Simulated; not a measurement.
# C₂H₅BO₂: one molecule under many settings, part 2 of 2

Gaussian basis; the settings change from run to run. Earlier steps stand in the parts before.

**8. LC-wPBE/cc-pVDZ**

This run has atoms shaken by 0.15 Å, finite nuclei.

in.yaml

```yaml
crystal:
  periodic: [false, false, false]
  atoms:
    - {symbol: B, position_ang: [-1.128730, 0.276163, 0.351508]}
    - {symbol: C, position_ang: [-0.285958, -1.335603, 0.208609]}
    - {symbol: O, position_ang: [1.027626, -0.512663, -0.085512]}
    - {symbol: C, position_ang: [0.708863, 0.969172, -0.322061]}
    - {symbol: O, position_ang: [-0.352622, 1.198053, 0.154560]}
    - {symbol: H, position_ang: [-2.109674, 0.265169, 0.551844]}
    - {symbol: H, position_ang: [-0.070132, -1.679071, 0.785164]}
    - {symbol: H, position_ang: [-0.589621, -1.456673, -0.706260]}
    - {symbol: H, position_ang: [1.710855, 1.541801, 0.277221]}
    - {symbol: H, position_ang: [0.795771, 1.253828, -1.254882]}
basis:
  gaussian: {orbitals: cc-pVDZ, nuclear_model: gaussian}
hamiltonian: {xc: {name: LC-wPBE}}
output: {forces: true}
```

On the command line:

```sh
> dft run in.yaml --threads 2 --pin off --events-out ev --progress --plain --max-ram 4352MiB
```

Log:

```text
Functional definition: LC-wPBE
  name "LC-wPBE"
  cite "Vydrov & Scuseria, J. Chem. Phys. 125, 234109 (2006) doi:10.1063/1.2409292"
  cite "Heyd & Scuseria, J. Chem. Phys. 120, 7274 (2004) doi:10.1063/1.1668634"
  cite "Ernzerhof & Perdew, J. Chem. Phys. 109, 3313 (1998) doi:10.1063/1.476928"
  cite "Perdew, Burke & Ernzerhof, Phys. Rev. Lett. 77, 3865 (1996) doi:10.1103/PhysRevLett.77.3865"
  parent pbe
  parameter omega = 0.4/bohr
  exchange = pbe_x_sr(omega) + exact_x_lr(omega)
  correlation = pbe_c
1074 factors; their error is unknown
344 factors; integrals over basis functions are off by at most 1.9e-5 eV
mean field evaluation 1: about -6906.7330 eV, gradient 4.3e1 eV
mean field evaluation 2: about -6908.4826 eV, gradient 3.5e1 eV
mean field evaluation 4: about -6910.5639 eV, gradient 2.5e0 eV
mean field evaluation 8: about -6910.5800 eV, gradient 6.1e-2 eV
mean field evaluation 16: about -6910.5189 eV, gradient 1.2e-4 eV
mean field -6910.51892707 eV, -253.9568864519 hartree, gradient 1.5e-5 eV, S^2 0.000000; 0 other end points of the search recorded, 0 dependent functions left out
the calculation of the forces begins
reference -6910.51892708 eV, -253.9568864521 hartree; 19, 19 occupied and 76, 76 virtual orbitals, 1074 factors
Total energy: -6910.51892708 eV, -253.9568864521 hartree
Atom 0 at    -1.128730     0.276163     0.351508 Å, force     2.809541    -9.509081     1.193133 eV/Å
Atom 1 at    -0.285958    -1.335603     0.208609 Å, force   -10.642902    32.775764   -34.894257 eV/Å
Atom 2 at     1.027626    -0.512663    -0.085512 Å, force    -1.097214     1.067536    -0.711158 eV/Å
Atom 3 at     0.708863     0.969172    -0.322061 Å, force    15.863890    -5.242443     3.064063 eV/Å
Atom 4 at    -0.352622     1.198053     0.154560 Å, force    -7.849993     8.259073     3.635684 eV/Å
Atom 5 at    -2.109674     0.265169     0.551844 Å, force    -8.101761     0.758489     1.608813 eV/Å
Atom 6 at    -0.070132    -1.679071     0.785164 Å, force    13.292222   -24.782964    38.764311 eV/Å
Atom 7 at    -0.589621    -1.456673    -0.706260 Å, force    -2.012490    -3.085533    -5.180536 eV/Å
Atom 8 at     1.710855     1.541801     0.277221 Å, force    -2.878053    -1.388952    -1.558593 eV/Å
Atom 9 at     0.795771     1.253828    -1.254882 Å, force     0.616761     1.148112    -5.921460 eV/Å
Dipole moment:    -0.350938     0.245484    -0.108225 e Å
```

It took 1.4 s on 2 threads of Intel Xeon Platinum 8488C, shared host.

Largest force 49.042 eV/Å, dipole 2.12 D.

**9. wB97/def2-SVP**

Options: charge +1, multiplicity 2.

in.yaml

```yaml
crystal:
  periodic: [false, false, false]
  atoms:
    - {symbol: B, position_ang: [-1.068793, 0.155606, 0.498013]}
    - {symbol: C, position_ang: [-0.198385, -1.095677, 0.116125]}
    - {symbol: O, position_ang: [1.081921, -0.499998, -0.121320]}
    - {symbol: C, position_ang: [0.894215, 0.855162, -0.375969]}
    - {symbol: O, position_ang: [-0.340639, 1.255268, 0.210364]}
    - {symbol: H, position_ang: [-2.168935, 0.250290, 0.944456]}
    - {symbol: H, position_ang: [-0.088342, -1.852715, 0.896479]}
    - {symbol: H, position_ang: [-0.570042, -1.609552, -0.784887]}
    - {symbol: H, position_ang: [1.711260, 1.424409, 0.073221]}
    - {symbol: H, position_ang: [0.830940, 1.066007, -1.453382]}
basis:
  gaussian: {orbitals: def2-SVP}
total_charge: 1
magnetization: {spin_polarized: true, initial_magnetization: 1}
hamiltonian: {xc: {name: wB97}}
output: {forces: true}
```

Launched as before.

Log:

```text
Functional definition: wB97
  name "wB97"
  cite "Chai & Head-Gordon, J. Chem. Phys. 128, 084106 (2008) doi:10.1063/1.2834918"
  cite "Becke, J. Chem. Phys. 107, 8554 (1997) doi:10.1063/1.475007"
  parameter omega = 0.4/bohr
  parameter cx1 = 1.13116
  parameter cx2 = -2.74915
  parameter cx3 = 12.0900
  parameter cx4 = -5.71642
  parameter css1 = -2.55352
  parameter css2 = 11.8926
  parameter css3 = -26.9452
  parameter css4 = 17.0927
  parameter cos1 = 3.99051
  parameter cos2 = -17.0066
  parameter cos3 = 1.07292
  parameter cos4 = 8.88211
  # The coefficients of nought are those of the uniform gas.
  exchange = spin_sum(e_x_unif_sr(omega)*poly(b97_u_x, 1, cx1, cx2, cx3, cx4)) + exact_x_lr(omega)
  correlation = spin_sum(e_c_pw_same_spin*poly(b97_u_same, 1, css1, css2, css3, css4))
      + integral(e_c_pw_opposite_spin*poly(b97_u_opposite, 1, cos1, cos2, cos3, cos4))
1046 factors; their error is unknown
303 factors; integrals over basis functions are off by at most 2.0e-5 eV
mean field evaluation 1: about -6903.7303 eV, gradient 3.9e1 eV
mean field evaluation 2: about -6904.3696 eV, gradient 4.0e1 eV
mean field evaluation 4: about -6909.7410 eV, gradient 2.1e0 eV
mean field evaluation 8: about -6909.8258 eV, gradient 1.6e-1 eV
mean field evaluation 16: about -6909.7838 eV, gradient 5.6e-3 eV
mean field evaluation 32: about -6908.8984 eV, gradient 6.8e0 eV
mean field -6909.78380476 eV, -253.9298712052 hartree, gradient 4.9e-5 eV, S^2 0.755248; 2 other end points of the search recorded, 0 dependent functions left out
the calculation of the forces begins
reference -6909.78379722 eV, -253.9298709283 hartree; 19, 18 occupied and 76, 77 virtual orbitals, 1046 factors
Total energy: -6909.78379722 eV, -253.9298709283 hartree
Atom 0 at    -1.068793     0.155606     0.498013 Å, force    -1.262855     0.219168     0.249814 eV/Å
Atom 1 at    -0.198385    -1.095677     0.116125 Å, force     0.387845     0.513498     1.301388 eV/Å
Atom 2 at     1.081921    -0.499998    -0.121320 Å, force    -0.504647    -0.365235    -1.266340 eV/Å
Atom 3 at     0.894215     0.855162    -0.375969 Å, force    -1.849570     0.841375     1.914523 eV/Å
Atom 4 at    -0.340639     1.255268     0.210364 Å, force     1.712372    -0.136274    -0.993792 eV/Å
Atom 5 at    -2.168935     0.250290     0.944456 Å, force    -0.105186    -0.181620     0.017246 eV/Å
Atom 6 at    -0.088342    -1.852715     0.896479 Å, force     0.316386    -0.585042     0.073673 eV/Å
Atom 7 at    -0.570042    -1.609552    -0.784887 Å, force     0.173507    -0.231781    -0.597994 eV/Å
Atom 8 at     1.711260     1.424409     0.073221 Å, force     0.666145     0.191790     0.091737 eV/Å
Atom 9 at     0.830940     1.066007    -1.453382 Å, force     0.466002    -0.265880    -0.790254 eV/Å
Dipole moment:     0.193000    -0.338351    -0.271390 e Å
```

Wall time 7 s (2 threads of Intel Xeon Platinum 8488C, shared host).

Largest force 2.792 eV/Å, ⟨S²⟩ 0.755.

**10. wB97X-V/x2c-TZVPPall**

Options: charge -1, multiplicity 2, atoms shaken by 0.15 Å.

in.yaml

```yaml
crystal:
  periodic: [false, false, false]
  atoms:
    - {symbol: B, position_ang: [-1.131568, 0.257550, 0.436218]}
    - {symbol: C, position_ang: [-0.474071, -1.099628, -0.100832]}
    - {symbol: O, position_ang: [1.163947, -0.743715, -0.111478]}
    - {symbol: C, position_ang: [1.068198, 0.885104, -0.607478]}
    - {symbol: O, position_ang: [-0.222435, 1.332256, -0.101942]}
    - {symbol: H, position_ang: [-2.264879, -0.040637, 0.896082]}
    - {symbol: H, position_ang: [-0.173152, -2.080475, 0.824146]}
    - {symbol: H, position_ang: [-0.486227, -1.545585, -0.572110]}
    - {symbol: H, position_ang: [1.679187, 1.526254, -0.079151]}
    - {symbol: H, position_ang: [0.938959, 1.072917, -1.465645]}
basis:
  gaussian: {orbitals: x2c-TZVPPall}
total_charge: -1
magnetization: {spin_polarized: true, initial_magnetization: 1}
hamiltonian: {xc: {name: wB97X-V}}
```

The command is unchanged.

Log:

```text
Functional definition: wB97X-V
  name "wB97X-V"
  cite "Mardirossian & Head-Gordon, Phys. Chem. Chem. Phys. 16, 9904 (2014) doi:10.1039/C3CP54374A"
  cite "Becke, J. Chem. Phys. 107, 8554 (1997) doi:10.1063/1.475007"
  cite "Vydrov & Van Voorhis, J. Chem. Phys. 133, 244103 (2010) doi:10.1063/1.3521275"
  parameter omega = 0.3/bohr
  parameter cx = 0.167
  parameter cx1 = 0.603
  parameter cx2 = 1.194
  parameter css0 = 0.556
  parameter css1 = -0.257
  parameter cos0 = 1.219
  parameter cos1 = -1.850
  parameter b = 6.0
  parameter c = 0.01
  exchange = spin_sum(e_x_unif_sr(omega)*poly(b97_u_x, 1 - cx, cx1, cx2)) + cx*exact_x_sr(omega) + exact_x_lr(omega)
  correlation = spin_sum(e_c_pw_same_spin*poly(b97_u_same, css0, css1))
      + integral(e_c_pw_opposite_spin*poly(b97_u_opposite, cos0, cos1)) + vv10(b, c)
1127 factors; their error is unknown
283 factors; integrals over basis functions are off by at most 9.2e-6 eV
mean field evaluation 1: about -6911.7917 eV, gradient 2.8e1 eV
mean field evaluation 2: about -6913.4911 eV, gradient 2.2e1 eV
mean field evaluation 4: about -6915.7628 eV, gradient 2.0e0 eV
mean field evaluation 8: about -6915.8776 eV, gradient 1.9e-1 eV
mean field evaluation 16: about -6915.8784 eV, gradient 6.1e-3 eV
mean field -6915.87837463 eV, -254.1538425170 hartree, gradient 6.9e-5 eV, S^2 0.754495; 0 other end points of the search recorded, 0 dependent functions left out
reference -6915.87837396 eV, -254.1538424922 hartree; 20, 19 occupied and 205, 206 virtual orbitals, 1127 factors
Total energy: -6915.87837396 eV, -254.1538424922 hartree
Relativity: scalar
```

Run time: 14 s. Hardware: 2 threads of Intel Xeon Platinum 8488C, shared host; peak memory 0.84 GiB.

⟨S²⟩ 0.754.

**11. The runs in one table**

```csv
level,charge,multiplicity,geometry,functions,energy (eV),time
B3LYP/def2-mTZVPP,0,1,shaken,130,-6927.678,2.8 s
RPBE/def2-SVP,0,1,relaxed,95,-6921.063,1.1 s
r2SCAN50/def2-TZVP,0,1,shaken,185,-6923.405,4.2 s
CAM-B3LYP/cc-pVTZ-DK,0,1,relaxed,220,-6929.934,22 s
HSE06/ANO-RCC-VTZP,0,1,"relaxed, point charge",220,-6925.219,76 s
wB97M-V/cc-pVTZ,0,1,shaken,220,-6924.664,49 s
LC-wPBE/cc-pVDZ,0,1,shaken,95,-6910.519,1.4 s
wB97/def2-SVP,1,2,relaxed,95,-6909.784,7 s
wB97X-V/x2c-TZVPPall,-1,2,shaken,225,-6915.878,14 s
```

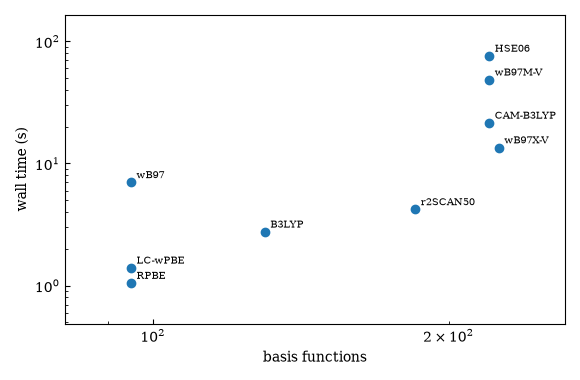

Wall time against the number of basis functions (shared host).

**12. Outcome**

This closing draws on all 2 parts.

```
                                         quantity                     value
                                             runs                         9
                                         quickest      RPBE/def2-SVP, 1.1 s
                                          slowest  HSE06/ANO-RCC-VTZP, 76 s
spread of total energies, same state and geometry                    8.9 eV
                  dipole, same state and geometry            0.51 to 0.61 D
```

Run time spans a factor of 72, from RPBE/def2-SVP to HSE06/ANO-RCC-VTZP. The jobs differ in tasks and options as well as level. The totals spread over 9 eV; they can't be compared across methods or bases. At the PBE0-D4/def2-TZVP geometry and in the same state, runs without warnings or point charges leave forces up to 0.97 eV/Å (RPBE/def2-SVP), against 49.0 eV/Å where the atoms were moved.
